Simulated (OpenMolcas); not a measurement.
**V²⁺: multiconfigurational calculation**

V²⁺, among 3 point charges of −1.5 e at 2.09 Å, trigonal planar (D3h), whose field is part of the energies. Computed at this level: state-averaged SS-CASPT2, IPEA shift 0.25, imaginary shift 0.1 hartree, closed shells 3s 3p correlated, active space 3 electrons in the shell 3d, basis ANO-RCC-VDZP, DKH2 scalar Hamiltonian, spin-orbit coupling by RASSI with atomic mean-field integrals (OpenMolcas).

Log (extracts):
```
--- CASPT2 ---
Orbital specifications:
      -----------------------

      Symmetry species                           1
                                                 a
      Frozen orbitals                            5
      Inactive orbitals                          4
      Active orbitals                            5
      Secondary orbitals                        20
      Deleted orbitals                           0
      Number of basis functions                 34
Type of calculation                        SS-CASPT2
      Fock operator                              state-specific
      IPEA shift                                 0.25
      Real shift                                 0.00
      Imaginary shift                            0.10
      The input orbitals will be transformed to quasi-canonical
Reference energy:        -949.7214197022
      E2 (Non-variational):      -0.2467679888
      Shift correction:          -0.0004449083
      E2 (Variational):          -0.2472128972
      Total energy:            -949.9686325994
      Residual norm:              0.0000001089
      Reference weight:           0.94281
      Contributions to the CASPT2 correlation energy
      Active & Virtual Only:         -0.0216586528
      One Inactive Excited:          -0.1032218451
      Two Inactive Excited:          -0.1218874909
Reference energy:        -949.7213664477
      E2 (Non-variational):      -0.2468358921
      Shift correction:          -0.0004652154
      E2 (Variational):          -0.2473011074
      Total energy:            -949.9686675552
      Residual norm:              0.0000009857
      Reference weight:           0.94246
      Contributions to the CASPT2 correlation energy
      Active & Virtual Only:         -0.0217350593
      One Inactive Excited:          -0.1032127208
      Two Inactive Excited:          -0.1218881120
::    CASPT2 Root  1     Total energy:   -949.96863260
::    CASPT2 Root  2     Total energy:   -949.96866756
::    CASPT2 Root  3     Total energy:   -949.96798019
::    CASPT2 Root  4     Total energy:   -949.94693359
::    CASPT2 Root  5     Total energy:   -949.94598720
::    CASPT2 Root  6     Total energy:   -949.95601345
::    CASPT2 Root  7     Total energy:   -949.95600723
::    CASPT2 Root  8     Total energy:   -949.90853779
::    CASPT2 Root  9     Total energy:   -949.87166707
::    CASPT2 Root 10     Total energy:   -949.87166740
--- CASPT2 ---
Orbital specifications:
      -----------------------

      Symmetry species                           1
                                                 a
      Frozen orbitals                            5
      Inactive orbitals                          4
      Active orbitals                            5
      Secondary orbitals                        20
      Deleted orbitals                           0
      Number of basis functions                 34
Type of calculation                        SS-CASPT2
      Fock operator                              state-specific
      IPEA shift                                 0.25
      Real shift                                 0.00
      Imaginary shift                            0.10
      The input orbitals will be transformed to quasi-canonical
Reference energy:        -949.6577587550
      E2 (Non-variational):      -0.2615419613
      Shift correction:          -0.0006938409
      E2 (Variational):          -0.2622358022
      Total energy:            -949.9199945572
      Residual norm:              0.0000001418
      Reference weight:           0.93137
      Contributions to the CASPT2 correlation energy
      Active & Virtual Only:         -0.0320096844
      One Inactive Excited:          -0.1056606856
      Two Inactive Excited:          -0.1238715912
Reference energy:        -949.6577587549
      E2 (Non-variational):      -0.2615421219
      Shift correction:          -0.0006934973
      E2 (Variational):          -0.2622356192
      Total energy:            -949.9199943741
      Residual norm:              0.0000001419
      Reference weight:           0.93137
      Contributions to the CASPT2 correlation energy
      Active & Virtual Only:         -0.0320083328
      One Inactive Excited:          -0.1056622415
      Two Inactive Excited:          -0.1238715477
::    CASPT2 Root  1     Total energy:   -949.91999456
::    CASPT2 Root  2     Total energy:   -949.91999437
::    CASPT2 Root  3     Total energy:   -949.91336533
::    CASPT2 Root  4     Total energy:   -949.91545064
::    CASPT2 Root  5     Total energy:   -949.91580816
::    CASPT2 Root  6     Total energy:   -949.91389155
::    CASPT2 Root  7     Total energy:   -949.91050642
::    CASPT2 Root  8     Total energy:   -949.91039608
::    CASPT2 Root  9     Total energy:   -949.89970646
::    CASPT2 Root 10     Total energy:   -949.89970418
::    CASPT2 Root 11     Total energy:   -949.90340108
::    CASPT2 Root 12     Total energy:   -949.90350799
::    CASPT2 Root 13     Total energy:   -949.90607339
::    CASPT2 Root 14     Total energy:   -949.90610358
::    CASPT2 Root 15     Total energy:   -949.89042889
::    CASPT2 Root 16     Total energy:   -949.89041387
::    CASPT2 Root 17     Total energy:   -949.88465172
::    CASPT2 Root 18     Total energy:   -949.88472371
::    CASPT2 Root 19     Total energy:   -949.87970358
::    CASPT2 Root 20     Total energy:   -949.88004181
::    CASPT2 Root 21     Total energy:   -949.87545605
::    CASPT2 Root 22     Total energy:   -949.87743305
::    CASPT2 Root 23     Total energy:   -949.87743504
::    CASPT2 Root 24     Total energy:   -949.85436751
::    CASPT2 Root 25     Total energy:   -949.85451959
::    CASPT2 Root 26     Total energy:   -949.86718923
::    CASPT2 Root 27     Total energy:   -949.83396827
::    CASPT2 Root 28     Total energy:   -949.83397022
::    CASPT2 Root 29     Total energy:   -949.82326686
::    CASPT2 Root 30     Total energy:   -949.82405612
```

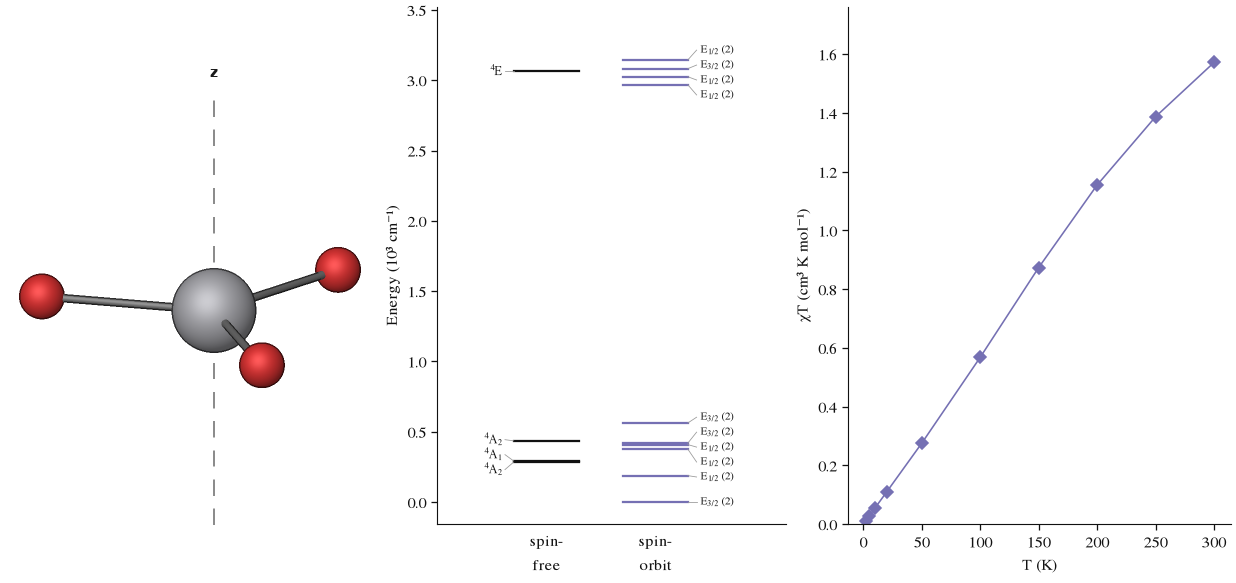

Fig. 1: V²⁺ (3d³) among 3 point charges of −1.5 e at 2.09 Å, arranged as: trigonal planar (D3h), with its levels and susceptibility. Labels give the representation in O, Td, D4 or D3 as the site allows (double group for half-integer spin) where it could be assigned and, in brackets, the degeneracy; spin-free states, where drawn, share the zero of the spin-orbit levels. Powder susceptibility by Van Vleck's formula. The ground level is E₃/₂, a Kramers doublet, 100 % from states of spin multiplicity 4. Its principal g values are all close to zero. The next level lies at 188 cm⁻¹ (E₁/₂). The lowest spin-free state is ⁴A₂, from the free-ion F term; of the same spin there follow at 8 cm⁻¹ (⁴A₁), 151 cm⁻¹ (⁴A₂) and 2,780 cm⁻¹ (⁴E) above it. χT is 0.0110 cm³ K mol⁻¹ at 2 K and 1.57 at 300 K, an effective moment of 3.55 μB.

Input:
```
&GATEWAY
Coord
1

V 0.0 0.0 0.0
Basis=ANO-RCC-VDZP
Group=NoSym
NoMove
AngMom=0.0 0.0 0.0
AMFI
XField
3 Angstrom 0
2.090000 0.000000 0.000000 -1.500000
-1.045000 1.809993 0.000000 -1.500000
-1.045000 -1.809993 0.000000 -1.500000
&SEWARD
&RASSCF
FileOrb=start.orb
Symmetry=1
Spin=4
nActEl=3 0 0
Inactive=9
Ras2=5
CIRoot=10 10 1
SDav=10
CIMx=300
Iter=120 100
PrWF=0.3
OrbListing=Nothing
MaxOrb=0
>>> COPY $Project.JobIph JOB001
&RASSCF
FileOrb=start.orb
Symmetry=1
Spin=2
nActEl=3 0 0
Inactive=9
Ras2=5
CIRoot=40 40 1
SDav=40
CIMx=300
Iter=120 100
PrWF=0.3
OrbListing=Nothing
MaxOrb=0
>>> COPY $Project.JobIph JOB002
&RASSI
NrOfJobIphs=2 10 40
1 2 3 4 5 6 7 8 9 10
1 2 3 4 5 6 7 8 9 10 11 12 13 14 15 16 17 18 19 20 21 22 23 24 25 26 27
28 29 30 31 32 33 34 35 36 37 38 39 40
IphNames
JOB001
JOB002
EJob
SpinOrbit
DIPRint=1.0
SOCoupling=1000.0
Subsets=2
Property=9
'ANGMOM' 1 'ANGMOM' 2 'ANGMOM' 3 'MLTPL  1' 1 'MLTPL  1' 2 'MLTPL  1' 3
'AMFI' 1 'AMFI' 2 'AMFI' 3
SOProperty=3
'ANGMOM' 1 'ANGMOM' 2 'ANGMOM' 3
>>> COPY JOB001 $Project.JobIph
&CASPT2
Multistate=10 1 2 3 4 5 6 7 8 9 10
NoMult
Frozen=5
IPEA=0.25
Imaginary=0.1
MaxIter=60
WThr=0.0 0.3 0.05
PrWF=0.5
NoMix
>>> COPY JOB002 $Project.JobIph
&CASPT2
Multistate=40 1 2 3 4 5 6 7 8 9 10 11 12 13 14 15 16 17 18 19 20 21 22
23 24 25 26 27 28 29 30 31 32 33 34 35 36 37 38 39 40
NoMult
Frozen=5
IPEA=0.25
Imaginary=0.1
MaxIter=60
WThr=0.0 0.3 0.05
PrWF=0.5
NoMix
```

The file start.orb holds starting orbitals from an earlier step. A driver script formed the levels outside the program, from RASSI's spin-orbit matrix and the CASPT2 energies (for multi-state variants, the effective Hamiltonian), averaged over the components of each term or state. The log and the time are those of the CASPT2 step.

Command:
```bash
OMP_NUM_THREADS=1 MOLCAS_MEM=1689 MOLCAS_PROJECT=a pymolcas a.inp > a.log  # once for each step of the input, in one work folder
```

Summary:

- outcome: converged; degenerate states are split by up to 208 cm⁻¹
- energy of the lowest spin-free term: −949.96867 hartree
- energy of the lowest spin-orbit level: −949.96996 hartree
- CASPT2 correlation energy: −0.2472 hartree
- largest spread among components of a term: 207.7 cm⁻¹
- lowest reference weight: 0.923
- hardware: 1 thread of Arm Neoverse V1, 24 GiB of memory available, shared host
- wall time: 5.1 s

Notes:

The components of ⁴E, which symmetry makes degenerate, are split by 208 cm⁻¹ in CASPT2, and those of 2 more by over 50 cm⁻¹. This is an artefact; the levels of such states rest on averages and are uncertain by about as much. Limits: point charges lack covalency, field too small at true ligand charges.
